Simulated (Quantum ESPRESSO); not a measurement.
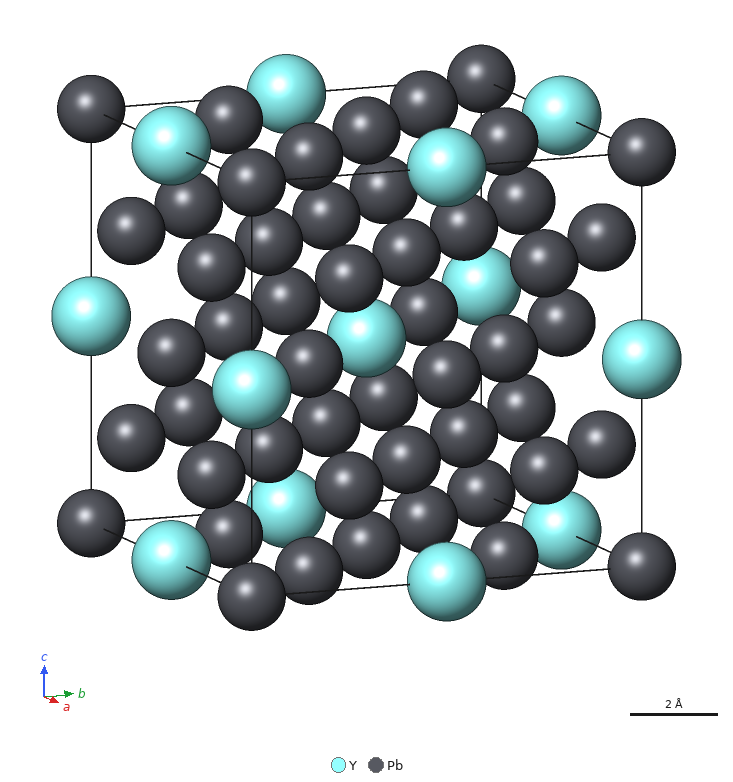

The structure as given in the input (spheres-only view of the cell 4 times as large as that of the calculation, set on its symmetry axes, seen slightly off an axis). An atom can appear more than once, as a periodic image.

# YPb7: fields calculation (part 1 of 2)

System: YPb7 (Fm-3m, 8 atoms in the cell).
Method: Kohn-Sham DFT of a periodic cell, PW91, PseudoDojo 0.4.1 SR PBEsol standard, no spin polarisation (Quantum ESPRESSO 7.5).

The structure was made by swapping elements on the sites of another compound; it need not be a known phase.

### Input file
```
&CONTROL
  calculation = 'scf'
  prefix = 'pwscf'
  outdir = './tmp'
  pseudo_dir = './pseudo'
  tprnfor = .true.
  tstress = .true.
  disk_io = 'low'
/
&SYSTEM
  ibrav = 0
  nat = 8
  ntyp = 2
  ecutwfc = 72
  nbnd = 70
  input_dft = 'pw91'
  occupations = 'smearing'
  smearing = 'mv'
  degauss = 0.01469973
/
&ELECTRONS
  conv_thr = 1d-12
  electron_maxstep = 120
  mixing_beta = 0.9
/
ATOMIC_SPECIES
Y     88.9058 Y.upf
Pb   207.2000 Pb.upf
CELL_PARAMETERS angstrom
   0.0000000000    4.8656390600    4.8656390600
   4.8656390600    0.0000000000    4.8656390600
   4.8656390600    4.8656390600    0.0000000000
ATOMIC_POSITIONS crystal
Y      0.5000000000    0.5000000000    0.5000000000
Pb     0.0000000000    0.0000000000    0.0000000000
Pb     0.0000000000    0.5000000000    0.0000000000
Pb     0.5000000000    0.0000000000    0.0000000000
Pb     0.0000000000    0.5000000000    0.5000000000
Pb     0.5000000000    0.0000000000    0.5000000000
Pb     0.0000000000    0.0000000000    0.5000000000
Pb     0.5000000000    0.5000000000    0.0000000000
K_POINTS automatic
5 5 5 0 0 0
```

### File pp_density.in
```
&INPUTPP
  prefix = 'pwscf'
  outdir = './tmp'
  filplot = 'density.dat'
  plot_num = 0
/
&PLOT
  nfile = 1
  filepp(1) = 'density.dat'
  iflag = 3
  output_format = 6
  fileout = 'density.cube'
/
```

### File pp_potential.in
```
&INPUTPP
  prefix = 'pwscf'
  outdir = './tmp'
  filplot = 'potential.dat'
  plot_num = 11
/
&PLOT
  nfile = 1
  filepp(1) = 'potential.dat'
  iflag = 3
  output_format = 6
  fileout = 'potential.cube'
/
```

### File pp_elf.in
```
&INPUTPP
  prefix = 'pwscf'
  outdir = './tmp'
  filplot = 'elf.dat'
  plot_num = 8
/
&PLOT
  nfile = 1
  filepp(1) = 'elf.dat'
  iflag = 3
  output_format = 6
  fileout = 'elf.cube'
/
```

### File pp_potential_ks.in
```
&INPUTPP
  prefix = 'pwscf'
  outdir = './tmp'
  filplot = 'potential_ks.dat'
  plot_num = 1
/
&PLOT
  nfile = 1
  filepp(1) = 'potential_ks.dat'
  iflag = 3
  output_format = 6
  fileout = 'potential_ks.cube'
/
```

Launched with:
```bash
OMP_NUM_THREADS=1 pw.x -in pw.in > pw.out
OMP_NUM_THREADS=1 pp.x -in pp_density.in > pp_density.out
OMP_NUM_THREADS=1 pp.x -in pp_potential.in > pp_potential.out
OMP_NUM_THREADS=1 pp.x -in pp_elf.in > pp_elf.out
OMP_NUM_THREADS=1 pp.x -in pp_potential_ks.in > pp_potential_ks.out
```

### The program's output
```
This program is part of the open-source Quantum ESPRESSO suite
     for quantum simulation of materials; please cite
         "P. Giannozzi et al., J. Phys.:Condens. Matter 21 395502 (2009);
         "P. Giannozzi et al., J. Phys.:Condens. Matter 29 465901 (2017);
         "P. Giannozzi et al., J. Chem. Phys. 152 154105 (2020);
          URL
     in publications or presentations arising from this work. More details at

     IMPORTANT: XC functional enforced from input :
     Exchange-correlation= PW91
                           (   1   4   2   2   0   0   0)
     Any further DFT definition will be discarded
     Please, verify this is what you really want

     Message from routine setup:
     using ibrav=0 with symmetry is DISCOURAGED, use correct ibrav instead

     G-vector sticks info
     --------------------
     sticks:   dense  smooth     PW     G-vecs:    dense   smooth      PW
     Sum        3355    3355    925               128277   128277   18499

     Using Slab Decomposition

     bravais-lattice index     =            0
     lattice parameter (alat)  =      13.0033  a.u.
     unit-cell volume          =    1554.6988 (a.u.)^3
     number of atoms/cell      =            8
     number of atomic types    =            2
     number of electrons       =       109.00
     number of Kohn-Sham states=           70
     kinetic-energy cutoff     =      72.0000  Ry
     charge density cutoff     =     288.0000  Ry
     scf convergence threshold =      1.0E-12
     mixing beta               =       0.9000
     number of iterations used =            8  plain     mixing
     Exchange-correlation= PW91
                           (   1   4   2   2   0   0   0)

     celldm(1)=  13.003305  celldm(2)=   0.000000  celldm(3)=   0.000000
     celldm(4)=   0.000000  celldm(5)=   0.000000  celldm(6)=   0.000000

     crystal axes: (cart. coord. in units of alat)
               a(1) = (   0.000000   0.707107   0.707107 )
               a(2) = (   0.707107   0.000000   0.707107 )
               a(3) = (   0.707107   0.707107   0.000000 )

     reciprocal axes: (cart. coord. in units 2 pi/alat)
               b(1) = ( -0.707107  0.707107  0.707107 )
               b(2) = (  0.707107 -0.707107  0.707107 )
               b(3) = (  0.707107  0.707107 -0.707107 )

     PseudoPot. # 1 for Y  read from file:
     Y.upf
     Pseudo is Norm-conserving + core correction, Zval = 11.0
     Generated using ONCVPSP code by D. R. Hamann
     Using radial grid of 1746 points,  6 beta functions with:
                l(1) =   0
                l(2) =   0
                l(3) =   1
                l(4) =   1
                l(5) =   2
                l(6) =   2

     PseudoPot. # 2 for Pb read from file:
     Pb.upf
     Pseudo is Norm-conserving + core correction, Zval = 14.0
     Generated using ONCVPSP code by D. R. Hamann
     Using radial grid of 1678 points,  6 beta functions with:
                l(1) =   0
                l(2) =   0
                l(3) =   1
                l(4) =   1
                l(5) =   2
                l(6) =   2

     atomic species   valence    mass     pseudopotential
     Y                11.00    88.90580     Y ( 1.00)
     Pb               14.00   207.20000     Pb( 1.00)

     48 Sym. Ops., with inversion, found

   Cartesian axes

     site n.     atom                  positions (alat units)
         1        Y      tau(   1) = (   0.7071068   0.7071068   0.7071068  )
         2        Pb     tau(   2) = (   0.0000000   0.0000000   0.0000000  )
         3        Pb     tau(   3) = (   0.3535534   0.0000000   0.3535534  )
         4        Pb     tau(   4) = (   0.0000000   0.3535534   0.3535534  )
         5        Pb     tau(   5) = (   0.7071068   0.3535534   0.3535534  )
         6        Pb     tau(   6) = (   0.3535534   0.7071068   0.3535534  )
         7        Pb     tau(   7) = (   0.3535534   0.3535534   0.0000000  )
         8        Pb     tau(   8) = (   0.3535534   0.3535534   0.7071068  )

     number of k points=    10  Marzari-Vanderbilt smearing, width (Ry)=  0.0147
                       cart. coord. in units 2pi/alat
        k(    1) = (   0.0000000   0.0000000   0.0000000), wk =   0.0160000
        k(    2) = (   0.1414214   0.1414214  -0.1414214), wk =   0.1280000
        k(    3) = (   0.2828427   0.2828427  -0.2828427), wk =   0.1280000
        k(    4) = (   0.2828427  -0.0000000   0.0000000), wk =   0.0960000
        k(    5) = (   0.4242641   0.1414214  -0.1414214), wk =   0.3840000
        k(    6) = (  -0.1414214  -0.4242641   0.4242641), wk =   0.3840000
        k(    7) = (   0.0000000  -0.2828427   0.2828427), wk =   0.1920000
        k(    8) = (   0.5656854  -0.0000000   0.0000000), wk =   0.0960000
        k(    9) = (   0.0000000  -0.5656854   0.5656854), wk =   0.1920000
        k(   10) = (  -0.1414214  -0.4242641   0.7071068), wk =   0.3840000

     Dense  grid:   128277 G-vectors     FFT dimensions: (  72,  72,  72)

     Initial potential from superposition of free atoms

     starting charge     108.9824, renormalised to     109.0000
     Starting wfcs are   73 randomized atomic wfcs

     Self-consistent Calculation

     iteration #  1     ecut=    72.00 Ry     beta= 0.90
     Davidson diagonalization with overlap
     ethr =  1.00E-02,  avg # of iterations =  3.2

     Threshold (ethr) on eigenvalues was too large:
     Diagonalizing with lowered threshold

     Davidson diagonalization with overlap
     ethr =  4.68E-05,  avg # of iterations =  7.7

     total energy              =   -1068.86542113 Ry
     estimated scf accuracy    <       0.05706637 Ry

     iteration #  2     ecut=    72.00 Ry     beta= 0.90
     Davidson diagonalization with overlap
     ethr =  5.24E-05,  avg # of iterations =  8.8

     total energy              =   -1068.83774519 Ry
     estimated scf accuracy    <       0.26725042 Ry

     iteration #  3     ecut=    72.00 Ry     beta= 0.90
     Davidson diagonalization with overlap
     ethr =  5.24E-05,  avg # of iterations =  5.8

     total energy              =   -1068.89037031 Ry
     estimated scf accuracy    <       0.00938096 Ry

     iteration #  4     ecut=    72.00 Ry     beta= 0.90
     Davidson diagonalization with overlap
     ethr =  8.61E-06,  avg # of iterations =  3.0

     total energy              =   -1068.89222465 Ry
     estimated scf accuracy    <       0.00070676 Ry

     iteration #  5     ecut=    72.00 Ry     beta= 0.90
     Davidson diagonalization with overlap
     ethr =  6.48E-07,  avg # of iterations =  5.3

     total energy              =   -1068.89239840 Ry
     estimated scf accuracy    <       0.00012434 Ry

     iteration #  6     ecut=    72.00 Ry     beta= 0.90
     Davidson diagonalization with overlap
     ethr =  1.14E-07,  avg # of iterations =  2.0

     total energy              =   -1068.89242334 Ry
     estimated scf accuracy    <       0.00000086 Ry

     iteration #  7     ecut=    72.00 Ry     beta= 0.90
     Davidson diagonalization with overlap
     ethr =  7.87E-10,  avg # of iterations =  4.2

     total energy              =   -1068.89242400 Ry
     estimated scf accuracy    <       0.00000009 Ry

     iteration #  8     ecut=    72.00 Ry     beta= 0.90
     Davidson diagonalization with overlap
     ethr =  8.07E-11,  avg # of iterations =  2.8

     total energy              =   -1068.89242401 Ry
     estimated scf accuracy    <       0.00000001 Ry

     iteration #  9     ecut=    72.00 Ry     beta= 0.90
     Davidson diagonalization with overlap
     ethr =  9.18E-12,  avg # of iterations =  2.0

     total energy              =   -1068.89242401 Ry
     estimated scf accuracy    <          2.9E-10 Ry

     iteration # 10     ecut=    72.00 Ry     beta= 0.90
     Davidson diagonalization with overlap
     ethr =  2.66E-13,  avg # of iterations =  4.0

     total energy              =   -1068.89242401 Ry
     estimated scf accuracy    <          2.7E-11 Ry

     iteration # 11     ecut=    72.00 Ry     beta= 0.90
     Davidson diagonalization with overlap
     ethr =  1.00E-13,  avg # of iterations =  1.4

     total energy              =   -1068.89242401 Ry
     estimated scf accuracy    <          3.7E-12 Ry

     iteration # 12     ecut=    72.00 Ry     beta= 0.90
     Davidson diagonalization with overlap
     ethr =  1.00E-13,  avg # of iterations =  1.0

     End of self-consistent calculation

          k = 0.0000 0.0000 0.0000 ( 16145 PWs)   bands (ev):

   -31.4146 -11.3819 -11.3819 -11.3819  -5.3348  -5.3348  -5.3348  -5.2796
    -5.2796  -5.1250  -5.1040  -5.1040  -5.1040  -5.0448  -5.0366  -5.0366
    -5.0366  -5.0040  -5.0040  -5.0040  -4.9590  -4.9590  -4.8516  -4.8516
    -4.8516  -4.8084  -4.8084  -4.7908  -4.7908  -4.7870  -4.7870  -4.7870
    -4.7049  -4.7043  -4.7043  -4.7043  -4.6589  -4.6589  -4.6589   0.2694
     3.8173   3.8173   3.8173   4.5113   5.3613   5.3613   7.6853   7.9401
     7.9401   7.9401   9.2743   9.2743   9.2743  13.4195  13.8780  13.8780
    14.0999  14.0999  14.0999  14.1693  14.1693  14.1693  15.0677  15.0677
    15.0677  17.9207  17.9207  17.9207  18.0200  18.0200

          k = 0.1414 0.1414-0.1414 ( 16058 PWs)   bands (ev):

   -31.4146 -11.3843 -11.3826 -11.3826  -5.3196  -5.3196  -5.3161  -5.2666
    -5.2666  -5.1048  -5.0971  -5.0853  -5.0853  -5.0438  -5.0250  -5.0195
    -5.0195  -4.9965  -4.9965  -4.9750  -4.9512  -4.9512  -4.8681  -4.8490
    -4.8490  -4.8206  -4.8190  -4.8190  -4.8040  -4.8040  -4.7918  -4.7918
    -4.7327  -4.7327  -4.7269  -4.7035  -4.6855  -4.6855  -4.6690   0.4651
     3.1857   3.8684   3.8684   4.3214   5.0320   5.0320   8.0847   8.3220
     8.3220   8.9766   9.0567   9.8159   9.8159  12.5838  12.5838  13.5748
    13.9933  13.9933  14.1340  14.4138  14.5350  14.6951  14.6951  15.3723
    15.3723  16.8583  16.8583  17.3228  17.3249  17.9250

          k = 0.2828 0.2828-0.2828 ( 16051 PWs)   bands (ev):

   -31.4146 -11.3881 -11.3836 -11.3836  -5.3003  -5.3003  -5.2837  -5.2343
    -5.2343  -5.0956  -5.0631  -5.0485  -5.0485  -5.0291  -5.0243  -5.0243
    -4.9771  -4.9407  -4.9407  -4.9234  -4.9234  -4.9213  -4.8984  -4.8919
    -4.8605  -4.8605  -4.8331  -4.8331  -4.8237  -4.8237  -4.8151  -4.8151
    -4.8010  -4.7811  -4.7811  -4.7387  -4.7387  -4.7020  -4.6768   1.0279
     2.0716   4.0527   4.0527   4.1634   4.4972   4.4972   8.2777   9.0969
     9.0969   9.3833  10.6754  10.6754  11.1257  11.7035  11.7035  12.3087
    13.6542  13.6542  13.8899  13.9947  13.9947  14.4322  15.1144  15.2531
    15.2531  16.1729  16.3945  16.7595  16.7595  17.5998

          k = 0.2828-0.0000 0.0000 ( 16037 PWs)   bands (ev):

   -31.4146 -11.3843 -11.3832 -11.3832  -5.3248  -5.3043  -5.3043  -5.2671
    -5.2622  -5.1088  -5.0966  -5.0712  -5.0712  -5.0239  -5.0239  -5.0214
    -5.0183  -4.9910  -4.9910  -4.9759  -4.9626  -4.9376  -4.8599  -4.8547
    -4.8547  -4.8270  -4.8169  -4.8151  -4.8127  -4.8127  -4.8006  -4.7952
    -4.7322  -4.7322  -4.7314  -4.7262  -4.7010  -4.7010  -4.6609   0.5305
     3.5421   3.6298   3.6298   3.9193   4.7883   5.4255   8.4979   8.5262
     8.6056   8.6056   9.5040   9.5040  10.0434  12.3596  13.0077  13.0077
    13.7204  14.0052  14.0920  14.4278  14.4278  14.4815  15.2924  15.2924
    15.3680  16.1931  16.8756  16.8756  17.6388  17.9364

          k = 0.4243 0.1414-0.1414 ( 16055 PWs)   bands (ev):
```

The Quantum ESPRESSO run behind this (8 atoms in its input) took 3.5 min of wall time on one thread of Intel Xeon Platinum 8488C (Sapphire Rapids). The host was shared with other jobs.
